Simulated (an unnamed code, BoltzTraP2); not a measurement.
## Carriers in BeS

Wanted: the gap, valleys, effective masses and constant-relaxation-time transport of BeS.

Method: DFT LDA, scalar-relativistic, plane waves, PAW, in the unnamed code.

The database entry behind the starting cell differs from later determinations by our own check (0.1 to 0.3 % short, probably kX units), so it need not match the best structure at ambient conditions.

## (1) The structure

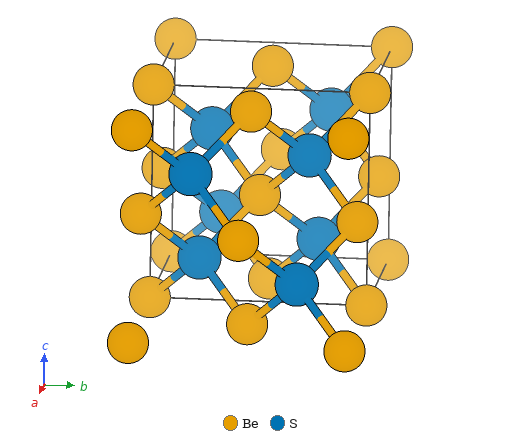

The starting structure, seen slightly off an axis (beryllium orange, sulfur blue). 2×1×1 cells are drawn. This picture shows the conventional cell, with its axes. Bonds to atoms that aren't drawn are left out. Some periodic images of atoms are drawn too.

## (2) A first look on a coarse mesh

A cheap first run: it tells metal from semiconductor and sets the mesh and the occupations of what follows.

input.yaml

```yaml
crystal:
  lattice:
    - [0.0, 2.425, 2.425]
    - [2.425, 0.0, 2.425]
    - [2.425, 2.425, 0.0]
  atoms:
    - { symbol: Be, position: [0.0, 0.0, 0.0] }
    - { symbol: S, position: [0.75, 0.75, 0.75] }
kpoints:
  mp_grid: { grid: [6, 6, 6] }
hamiltonian:
  xc: lda
scf:
  occupations: { method: gaussian, width: 0.1 }
output:
  forces: true
  stress: true
  eigenvalues: true
```

Run with:

```bash
> dft run input.yaml --threads 2 --pin off --max-ram 5120MiB --backend cpu --events-out ev --progress --plain --runs-dir out
```

Numbers of over 12 decimals in the logs are rounded to 6 here.

Output:

```text
Engine: dft, aarch64-unknown-linux-gnu
Pseudopotentials: kind: paw
Pseudopotential: Be, paw, valence charge 2, recommended cutoff 420 eV (normal), Be.paw
Pseudopotential: S, paw, valence charge 6, recommended cutoff 420 eV (normal), S.paw
Functional definition: SPW92
  exchange = slater_x
  correlation = pw_c
Crystal: 2 atoms, lattice volume = 28.521 Å³
Basis set: ecut = 420 eV, 537 PW (Γ)
Bands: 8, of which v1, the nominal top of the filled ones, is band 4 counted from 1 (3 counted from 0)
Symmetry: 24 space group operations
Space group: F-43m (ITA 216), of the structure as read, at distance tolerance 3.1e-5 Å
k-points: 16 of 216 (time reversal used)
Non-local potential: Be, projectors of the file, l = 0: 2, l = 1: 2, l = 2: 1
Non-local potential: S, projectors of the file, l = 0: 2, l = 1: 2, l = 2: 2
PAW form: soft (Blöchl's): semilocal exchange-correlation on the pseudo side does not see the compensation charge
PAW frozen core: Be, regenerated for the run's functional, and the local potential with it (the file was generated under x = pbe(κ = 0.804, μ = 0.219515), c = pbe(β = 0.066725))
PAW frozen core: S, regenerated for the run's functional, and the local potential with it (the file was generated under x = pbe(κ = 0.804, μ = 0.219515), c = pbe(β = 0.066725))
PAW one-centre angular grid: Be, 110 points (default); XC on 64 Gauss nodes
PAW one-centre angular grid: S, 110 points (default); XC on 64 Gauss nodes
Initial density: superposition of atomic densities (neutral atoms: chi_scale 0, normalization atom), corrected by the library's trained network
Initial wavefunctions: pseudopotential atomic-orbital guess
Functional: x = slater, c = lda
SCF iter   1: F=—  HF=-960.007333 eV  |F-HF|=—  |Δ(HF+E_count)|=         —  Δρ=4.47e-3  dr2=3.51e-3  ethr=1.77e-3  ⟨swp⟩=5.1  Hψ=1047  notcnv=0
preconditioner: auto → none  [insulator: Δε(μ)=2.871 eV  Ē_g=12.642 eV  σ=0.100 eV  W_gap=1.00  n_scr=0 (ndim 8)  ℏωp=19.7 eV  f_vac=0.000  D(μ)=0.00/eV (n_scr^D=0)  ε∞_Penn≈3.4]
SCF iter   2: F=—  HF=-960.006536 eV  |F-HF|=—  |Δ(HF+E_count)|=   7.97e-4  Δρ=2.14e-3  dr2=7.37e-4  ethr=4.39e-5  ⟨swp⟩=1.0  Hψ=256  notcnv=0
SCF iter   3: F=—  HF=-960.006379 eV  |F-HF|=—  |Δ(HF+E_count)|=   1.57e-4  Δρ=2.98e-4  dr2=3.27e-5  ethr=9.21e-6  ⟨swp⟩=1.1  Hψ=133  notcnv=0
SCF iter   4: F=—  HF=-960.006369 eV  |F-HF|=—  |Δ(HF+E_count)|=   1.05e-5  Δρ=5.04e-5  dr2=7.47e-7  ethr=4.09e-7  ⟨swp⟩=2.2  Hψ=181  notcnv=0
iter 5 did not close the SCF: its close was put off for the readings that it lacked (scf_convergence_deferred on its scf_iter line)
SCF iter   5: F=-960.006369 eV  HF=-960.006369 eV  |F-HF|=5.67e-8  |Δ(HF+E_count)|=   8.25e-8  Δρ=1.59e-5  dr2=8.91e-8  ethr=9.34e-9  ⟨swp⟩=2.5  Hψ=193  notcnv=0
SCF iter   6: F=-960.006369 eV  HF=-960.006369 eV  |F-HF|=4.18e-9  |Δ(HF+E_count)|=   2.53e-8  Δρ=3.94e-6  dr2=5.86e-9  ethr=1.11e-9  ⟨swp⟩=2.6  Hψ=454  notcnv=0
SCF 1 converged in 6 iterations: F = -960.006369 eV  dr2 = 5.86e-9
  greatest PAW one-centre occupation: 0.837 electrons in one spin orbital (limit 2), on the S atom at site 1 (counted from 0), in its partial waves of l = 0
SCF converged after 6 iterations
Free energy (F): -960.006369 eV
Harris-Foulkes:  -960.006369 eV  (|F-HF|=4.18e-9)
Internal energy: -960.006369 eV  (E = F + TS)
E sigma→0 (E₀):  -960.006369 eV
Fermi energy:    6.614924 eV
--- Per-component energies (eV) ---
  E_band       = 0.001274
  E_kinetic    = 128.637853
  E_local      = -116.953575  (includes V_loc(G=0)·N_el)
  E_nonlocal   = 33.929897
  E_hartree    = 35.332254
  E_xc         = -116.329267
  E_vxc        = -109.199072  (∫ρ·V_xc dr)
  E_paw        = -623.986626  (= ΣΔE_a)
  E_vpaw       = -7.078791  (= ΣTr[D̂ρ^β])
  E_aug_tail   = 0.000001  (compensation charges beyond the density's cutoff)
  E_ewald      = -300.820390
  E_core_change = 0.183485  (= ΣΔE_core)
  E_smearing   = -0.000000  (= −TS)
  E_closure    = -0.000000  (closes the sum)
  Σ components = -960.006369   (vs F -960.006369, Δ=0.00e0)
--- Forces (eV/Å), atoms counted from 1 ---
  atom   1  Be    -0.00000000     0.00000000     0.00000000
  atom   2  S     -0.00000000     0.00000000     0.00000000
  max |Σ_I F_I| component: 4.02e-16 eV/Å
--- Stress (GPa, compression-positive) ---
       -3.161833      -0.000000      -0.000000
       -0.000000      -3.161833       0.000000
       -0.000000       0.000000      -3.161833
  P = ⅓ Tr σ = -3.1618 GPa (-31.618 kbar)
--- Band table (eV; the first three rows and the last of 16) ---
  k-point 0: bands = ["-8.5027", "5.1667", "5.1667", "5.1667", "10.6828", "10.6828", "10.6828", "10.8232"]
  k-point 1: bands = ["-8.1903", "3.2507", "4.8350", "4.8350", "10.5729", "11.2486", "11.2486", "12.8577"]
  k-point 2: bands = ["-7.4081", "0.5612", "4.3266", "4.3266", "10.5278", "11.6695", "11.6695", "15.3213"]
  k-point 15: bands = ["-6.2877", "0.5509", "1.7096", "1.9171", "10.1260", "11.6791", "14.9908", "15.4771"]
```

Run time: 0.32 s. Hardware: 2 threads of Arm Neoverse V2, shared host; peak memory 0.24 GiB.

Reading the cycles: dr2 is the Hartree energy of the density residual (eV), the measure of convergence; HF is the Harris–Foulkes estimate of the energy, which meets the free energy F at convergence.

A gap read on the k-mesh alone can miss the band edges.

This step gave:

- free energy: -960.0064 eV
- pressure: -3.162 GPa
- energy per atom: -480.0032 eV
- volume per atom: 14.26 Å³
- VBM k: 0, 0, 0
- CBM k: 0, -0.5, -0.5
- gap on the ground-state mesh: 2.896 eV
- direct gap on the ground-state mesh: 5.516 eV

The cell starts stretched (-3.2 GPa), and the mesh shows a gap of 2.90 eV.

## (3) Relaxation

Band edges move by tens of meV for each per cent of volume, so cell and ions are relaxed before anything is read from the bands.

input.yaml, the sections that differ from step 2:

```yaml
kpoints:
  mp_grid: { grid: [8, 8, 8] }
scf:
  occupations: { method: gaussian, width: 0.02 }
output:
  forces: true
  stress: true
  eigenvalues: true
  write_density: true
  write_potential: true
  elf: true
  volumetric_format: npy
relax:
  adjacent_minimum: "off"
  f_tol: 0.005
  max_steps: 80
  cell: { stress_tol: 0.05 }
# crystal, hamiltonian: as in step 2
```

Output:

```text
[...]
Crystal: 2 atoms, lattice volume = 28.521 Å³
Basis set: ecut = 420 eV, 537 PW (Γ)
Bands: 8, of which v1, the nominal top of the filled ones, is band 4 counted from 1 (3 counted from 0)
Symmetry: 24 space group operations
[...]
k-points: 29 of 512 (time reversal used)
[...]
SCF iter   1: F=—  HF=-960.010335 eV  |F-HF|=—  |Δ(HF+E_count)|=         —  Δρ=4.52e-3  dr2=3.64e-3  ethr=1.77e-3  ⟨swp⟩=5.6  Hψ=1935  notcnv=0
[...]
SCF iter   6: F=-960.009289 eV  HF=-960.009289 eV  |F-HF|=6.04e-9  |Δ(HF+E_count)|=   1.71e-8  Δρ=4.42e-6  dr2=8.05e-9  ethr=8.32e-10  ⟨swp⟩=5.6  Hψ=1171  notcnv=0
SCF 1 converged in 6 iterations: F = -960.009289 eV  dr2 = 8.05e-9
[...]
relax step   1: F+E_penalty+E_count = -960.00928947 eV  Δ(F+E_penalty+E_count) = +0.000e0 eV  max|allowed force component| = 1.469e-16 eV/Å  Δτ_max = 0.0000 Å  P = -3.201 GPa  Ω = 28.521 Å³  (6 SCF iters, dr2 threshold 1.00e-7 eV, accepted)
Crystal: 2 atoms, lattice volume = 27.976 Å³
[...]
iter 1 solved again at ethr=1.28e-5 eV; its pass at ethr=3.10e-3 eV (dr2=1.02e-3 eV) is discarded
[...]
SCF iter   4: F=-960.017209 eV  HF=-960.017209 eV  |F-HF|=7.72e-9  |Δ(HF+E_count)|=   3.31e-7  Δρ=2.85e-5  dr2=1.35e-7  ethr=2.50e-9  ⟨swp⟩=9.8  Hψ=1688  notcnv=0
SCF 2 converged in 4 iterations: F = -960.017209 eV  dr2 = 1.35e-7
relax step   2: F+E_penalty+E_count = -960.01720901 eV  Δ(F+E_penalty+E_count) = -7.920e-3 eV  max|allowed force component| = 4.742e-17 eV/Å  Δτ_max = 0.0000 Å  P = -1.398 GPa  Ω = 27.976 Å³  energy of the carried Pulay correction = +4.439e-5 eV  (4 SCF iters, dr2 threshold 2.00e-7 eV, accepted)
Crystal: 2 atoms, lattice volume = 27.567 Å³
[...]
SCF iter   4: F=-960.018961 eV  HF=-960.018961 eV  |F-HF|=6.71e-9  |Δ(HF+E_count)|=   1.52e-7  Δρ=2.17e-5  dr2=7.89e-8  ethr=2.50e-9  ⟨swp⟩=9.2  Hψ=1662  notcnv=0
SCF 3 converged in 4 iterations: F = -960.018961 eV  dr2 = 7.89e-8
[...]
relax step   3: F+E_penalty+E_count = -960.01896112 eV  Δ(F+E_penalty+E_count) = -1.752e-3 eV  max|allowed force component| = 3.816e-17 eV/Å  Δτ_max = 0.0000 Å  P = +0.068 GPa  Ω = 27.567 Å³  energy of the carried Pulay correction = +7.821e-5 eV  (4 SCF iters, dr2 threshold 2.00e-7 eV, accepted)
[...]
relax step   4: F+E_penalty+E_count = -960.01896339 eV  Δ(F+E_penalty+E_count) = -2.271e-6 eV  max|allowed force component| = 6.939e-17 eV/Å  Δτ_max = 0.0000 Å  P = -0.002 GPa  Ω = 27.586 Å³  energy of the carried Pulay correction = +7.665e-5 eV  (3 SCF iters, dr2 threshold 1.15e-8 eV, accepted)
[...]
SCF iter   1: F=—  HF=-960.018890 eV  |F-HF|=—  |Δ(HF+E_count)|=         —  Δρ=2.09e-5  dr2=1.49e-8  ethr=7.83e-7  ⟨swp⟩=2.4  Hψ=2560  notcnv=0
eigensolver tolerance schedule: the retry pair's looser diagonalisation over-reported the residual by 4215.36 of it (diagonalisation noise at an unbounded share of the residual, at the tolerance the schedule requests for it); recorded, not acted on — ethr = c·dr2/N_el stays at c = 1.0e-1
[...]
SCF iter   2: F=—  HF=-960.018890 eV  |F-HF|=—  |Δ(HF+E_count)|=   1.35e-7  Δρ=1.07e-5  dr2=3.31e-9  ethr=1.86e-10  ⟨swp⟩=2.3  Hψ=358  notcnv=0
[...]
SCF iter   4: F=-960.018890 eV  HF=-960.018890 eV  |F-HF|=6.82e-12  |Δ(HF+E_count)|=  1.16e-10  Δρ=1.98e-7  dr2=1.07e-11  ethr=1.00e-12  ⟨swp⟩=4.0  Hψ=1011  notcnv=0
SCF 5 converged in 4 iterations: F = -960.018890 eV  dr2 = 1.07e-11
relax step   5: F+E_penalty+E_count = -960.01888968 eV  Δ(F+E_penalty+E_count) = +7.371e-5 eV  max|allowed force component| = 4.742e-17 eV/Å  Δτ_max = 0.0000 Å  P = -0.003 GPa  Ω = 27.586 Å³  stress off target by 3.35e-3 GPa  SCF on the basis re-selected at this cell (its energy is not comparable with the rows above)  (4 SCF iters)
basis re-selected at this cell: Δ(F+E_penalty+E_count) = +7.371e-5 eV, ΔP = -0.002 GPa vs the last step (what re-selecting the basis moved, of the pressure what is left beyond the Pulay correction that the steps carried, after the strain that the cell walked since its last selection, with what the two solves' SCF thresholds leave and, on support functions, any second-order correction that the steps lacked; it is no m [...]
SCF converged after 4 iterations
Free energy (F): -960.018890 eV
[...]
Internal energy: -960.018890 eV  (E = F + TS)
E sigma→0 (E₀):  -960.018890 eV
Fermi energy:    6.966589 eV
[...]
--- Stress (GPa, compression-positive) ---
       -0.003347      -0.000000      -0.000000
       -0.000000      -0.003347       0.000000
       -0.000000       0.000000      -0.003347
  P = ⅓ Tr σ = -0.0033 GPa (-0.033 kbar)
--- Band table (eV; the first three rows and the last of 29) ---
[...]
--- Relaxed structure (4 steps of the walk, 4 accepted, 1 SCFs on fresh bases) ---
  F+E_penalty+E_count = -960.01888968 eV   max|allowed force component| = 4.742e-17 eV/Å   (the final SCF, on the basis selected at the relaxed cell)
  cell:  # Å, volume = 27.5859 Å³
    - [0, 2.398201, 2.398201]
    - [2.398201, 0, 2.398201]
    - [2.398201, 2.398201, 0]
  atoms:
    - { symbol: Be, position: [0, 0, 0] }
    - { symbol: S, position: [0.750000, 0.750000, 0.750000] }
```

It took 2.2 s on 2 threads; peak memory 0.27 GiB; 4 s of CPU time.

Step by step:

| step | energy less that of the first step (eV) | largest force component (eV/Å) | pressure (GPa) | volume (Å³) |
| --- | --- | --- | --- | --- |
| 1 | 0.0000 | 0.0000 | -3.20 | 28.52 |
| 2 | -0.0079 | 0.0000 | -1.40 | 27.98 |
| 3 | -0.0097 | 0.0000 | 0.07 | 27.57 |
| 4 | -0.0097 | 0.0000 | 0.00 | 27.59 |
| 5* | -0.0096 | 0.0000 | 0.00 | 27.59 |

Relaxation steps marked * repeat the geometry before them on a plane-wave basis chosen anew for their cell, so energy and pressure can jump there.

The run keeps the 24 symmetry operations that it works with, so distortions that break them were not tested.

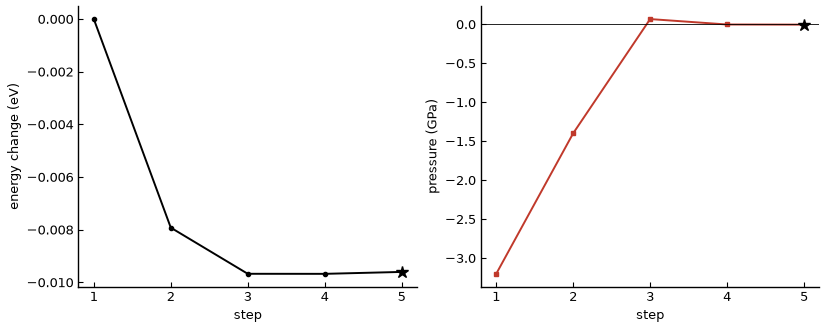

Energy and pressure along the relaxation. Stars mark steps on a basis chosen anew.

| conventional cell, symmetrised | before | after | change |
| --- | --- | --- | --- |
| a (Å) | 4.850 | 4.796 | -1.1 % |
| b (Å) | 4.850 | 4.796 | -1.1 % |
| c (Å) | 4.850 | 4.796 | -1.1 % |
| volume (Å³/atom) | 14.26 | 13.79 | -3.3 % |

Final coordinates:

```xyz
2
Lattice="0.0000 2.3982 2.3982 2.3982 0.0000 2.3982 2.3982 2.3982 0.0000" Properties=species:S:1:pos:R:3 pbc="T T T"
Be    0.0000    0.0000    0.0000
S     3.5973    3.5973    3.5973
```

Numbers from this step:

```
free energy                         : -960.0189 eV
pressure                            : -0.003347 GPa
energy per atom                     : -480.0094 eV
volume per atom                     : 13.79 Å³
gap on the ground-state mesh        : 2.825 eV
direct gap on the ground-state mesh : 5.501 eV
```

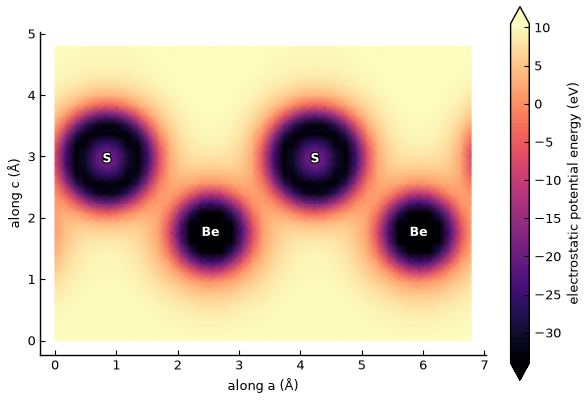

Electrostatic potential energy in the ac plane of a cell with a along [110], b along [-110] and c along [001] of the cube at fractional y = 0.000, with atoms of Be and S within 0.2 Å of it. With pseudopotentials it is smooth inside the atoms' cores, unlike the true potential. The map starts off the cell's origin, so that atoms lie inside it.

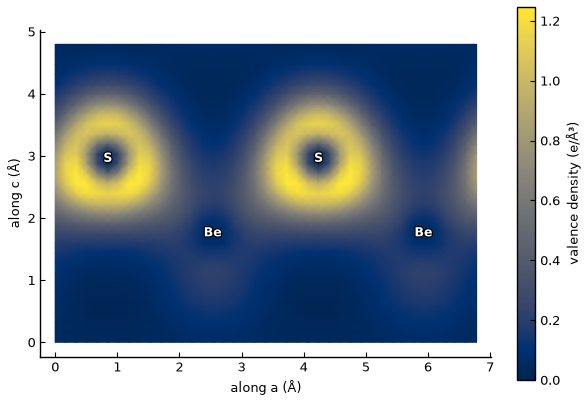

Valence density in the ac plane of a cell with a along [110], b along [-110] and c along [001] of the cube at fractional y = 0.000, with atoms of Be and S within 0.2 Å of it. It is the smooth field of the valence electrons, not physical close to the nuclei. The map starts off the cell's origin, so that atoms lie inside it.

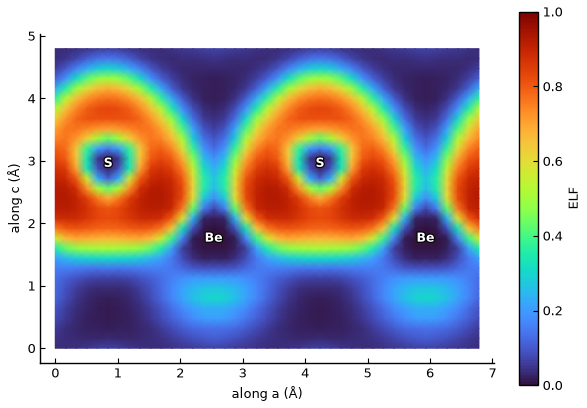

ELF in the ac plane of a cell with a along [110], b along [-110] and c along [001] of the cube at fractional y = 0.000, with atoms of Be and S within 0.2 Å of it. It is the smooth field of the valence electrons, not physical close to the nuclei. The map starts off the cell's origin, so that atoms lie inside it.

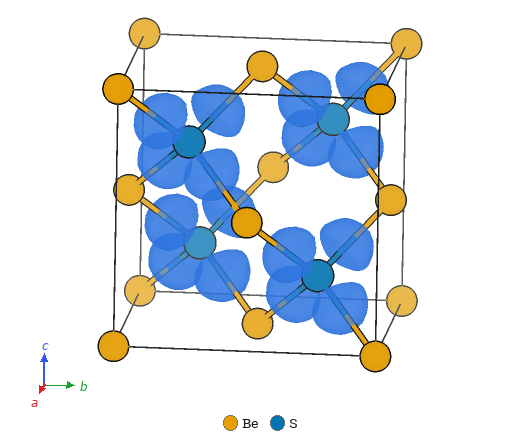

Surface of ELF = 0.85. Bonds to atoms that aren't drawn are left out.

The relaxation ends with a pressure of 0.00 GPa.

## (4) Tighter thresholds

The runs that follow take small differences, which need a base closer to rest than an ordinary relaxation gives.

input.yaml

```yaml
crystal:
  lattice:
    - [0.0, 2.3982014412, 2.3982014412]
    - [2.3982014412, 0.0, 2.3982014412]
    - [2.3982014412, 2.3982014412, 0.0]
  atoms:
    - { symbol: Be, position: [0.0, 0.0, 0.0] }
    - { symbol: S, position: [0.75, 0.75, 0.75] }
kpoints:
  mp_grid: { grid: [8, 8, 8] }
hamiltonian:
  xc: lda
scf:
  occupations: { method: fixed }
output:
  forces: true
  stress: true
  eigenvalues: true
relax:
  adjacent_minimum: "off"
  f_tol: 0.001
  max_steps: 60
  cell: { stress_tol: 0.01 }
```

Output:

```text
[...]
Crystal: 2 atoms, lattice volume = 27.586 Å³
Basis set: ecut = 420 eV, 537 PW (Γ)
Bands: 8, of which v1, the nominal top of the filled ones, is band 4 counted from 1 (3 counted from 0)
Symmetry: 24 space group operations
[...]
k-points: 29 of 512 (time reversal used)
[...]
P = ⅓ Tr σ = -0.0033 GPa (-0.033 kbar)
--- Band table (eV; the first three rows and the last of 29) ---
[...]
--- Relaxed structure (1 steps of the walk, 1 accepted, 1 SCFs on fresh bases) ---
[...]
cell:  # Å, volume = 27.5859 Å³
    - [0.0, 2.3982014412, 2.3982014412]
    - [2.3982014412, 0.0, 2.3982014412]
    - [2.3982014412, 2.3982014412, 0.0]
  atoms:
    - { symbol: Be, position: [0.0, 0.0, 0.0] }
    - { symbol: S, position: [0.75, 0.75, 0.75] }
[key lines of the parts left out:]
SCF converged after 5 iterations
Free energy (F): -960.018890 eV
Fermi energy:    5.554331 eV
```

The job ended after 1 s (2 threads; peak memory 0.26 GiB).

Little changed from the start: no atom moved by 0.005 Å and no cell edge by 0.1 %.

This step gave:

```yaml
pressure: -0.003343 GPa
```

## (5) Bands over the whole zone

A mesh of 24×24×24 points at fixed density shows where the extrema lie and feeds the interpolation.

input.yaml, the sections that differ from step 4:

```yaml
kpoints:
  mp_grid: { grid: [8, 8, 8] }
  band_path:
    path:
      - [[0.0, 0.0, 0.0], [-0.5, -0.5, 0.0], [-0.375, -0.375, 0.25]]
      - [[-0.375, 0.0, 0.375], [0.0, 0.0, 0.0], [0.0, 0.0, 0.5], [-0.5, -0.25, 0.25], [-0.5, -0.5, 0.0]]
    npoints: 8
scf:
  occupations: { method: gaussian, width: 0.01 }
  n_extra_bands: 8
output:
  eigenvalues: true
  boltztrap: { nscf_kmesh: [24, 24, 24] }
checkpoint:
  read: start.run
  write: ck
  compress: false
  write_wavefunctions: false
  write_every: 100000
# crystal, hamiltonian: as in step 4
# relax: removed
```

Output:

```text
[...]
Crystal: 2 atoms, lattice volume = 27.586 Å³
Basis set: ecut = 420 eV, 537 PW (Γ)
Bands: 12, of which v1, the nominal top of the filled ones, is band 4 counted from 1 (3 counted from 0)
Symmetry: 24 space group operations
[...]
k-points: 29 of 512 (time reversal used)
[...]
SCF iter   2: F=-960.018890 eV  HF=-960.018890 eV  |F-HF|=2.22e-10  |Δ(HF+E_count)|=   3.19e-8  Δρ=9.71e-7  dr2=2.81e-10  ethr=3.42e-12  ⟨swp⟩=3.8  Hψ=989  notcnv=0
SCF 1 converged in 2 iterations: F = -960.018890 eV  dr2 = 2.81e-10
[...]
NSCF: frozen V_eff on 50 k-points
[...]
SCF converged after 2 iterations
Free energy (F): -960.018890 eV
[...]
Internal energy: -960.018890 eV  (E = F + TS)
E sigma→0 (E₀):  -960.018890 eV
Fermi energy:    6.966598 eV
[...]
--- Band table (eV; the first three rows and the last of 29) ---
  k-point 0: bands = [-8.3427, 5.5543, 5.5543, 5.5543, 11.0549, 11.0549, 11.0549, 11.4956, ... 4 higher]
  k-point 1: bands = [-8.1565, 4.2946, 5.3402, 5.3402, 11.0465, 11.4276, 11.4276, 12.7788, ... 4 higher]
  k-point 2: bands = [-7.6404, 2.1015, 4.9188, 4.9188, 11.0404, 11.9847, 11.9847, 14.8790, ... 4 higher]
  k-point 28: bands = [-5.9807, 1.1808, 1.4449, 1.9822, 11.8777, 13.4166, 13.9229, 14.5042, ... 4 higher]
```

The job ended after 4.1 s (2 threads; peak memory 0.29 GiB; 7.9 s of CPU time).

The electronic bands at the labelled points (eV, zero at the Fermi level of the run; v1 is the highest filled band, c1 the lowest empty one):

| point | v3 | v2 | v1 | c1 | c2 | c3 | c4 |
| --- | --- | --- | --- | --- | --- | --- | --- |
| Γ | -1.41 | -1.41 | -1.41 | 4.09 | 4.09 | 4.09 | 4.53 |
| X | -6.62 | -4.20 | -4.20 | 1.41 | 3.34 | 11.39 | 11.39 |
| U | -6.13 | -5.76 | -3.73 | 2.73 | 5.99 | 9.12 | 9.99 |
| jump to K | -6.13 | -5.76 | -3.73 | 2.73 | 5.99 | 9.12 | 9.99 |
| Γ | -1.41 | -1.41 | -1.41 | 4.09 | 4.09 | 4.09 | 4.53 |
| L | -7.47 | -2.50 | -2.50 | 4.04 | 4.98 | 4.98 | 9.66 |
| W | -5.79 | -5.52 | -4.98 | 4.91 | 6.45 | 6.96 | 7.54 |
| X | -6.62 | -4.20 | -4.20 | 1.41 | 3.34 | 11.39 | 11.39 |

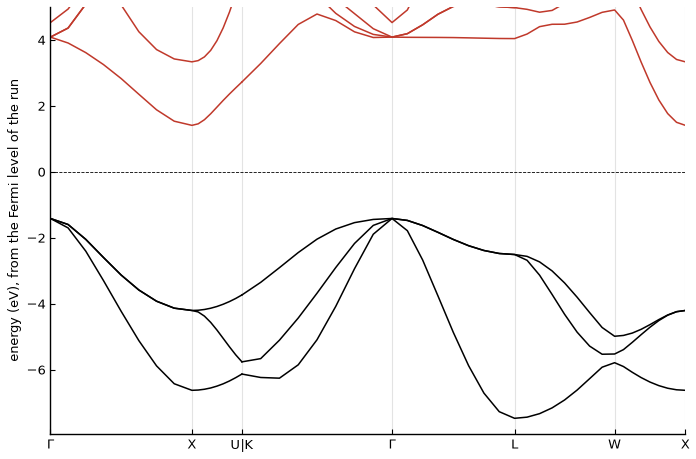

Electronic bands along the path; lines of filled and empty bands in two colours.

On this path the gap is indirect, 2.82 eV, with the valence top at Γ and the conduction bottom at X. The least direct gap is 5.50 eV.

[end of part 1 of 3]

[Launcher and loader lines and one remark on files are left out of these logs.]

[Logs are printed without paths, hosts, clocks, repeated set-up lines and the standing remarks that a program may print on its own settings, such as how far it seeks lower states.]

[Hosts, paths, dates, database ids (printed as entryN), source tags and the programs' standing remarks are cut or masked in the printed files.]
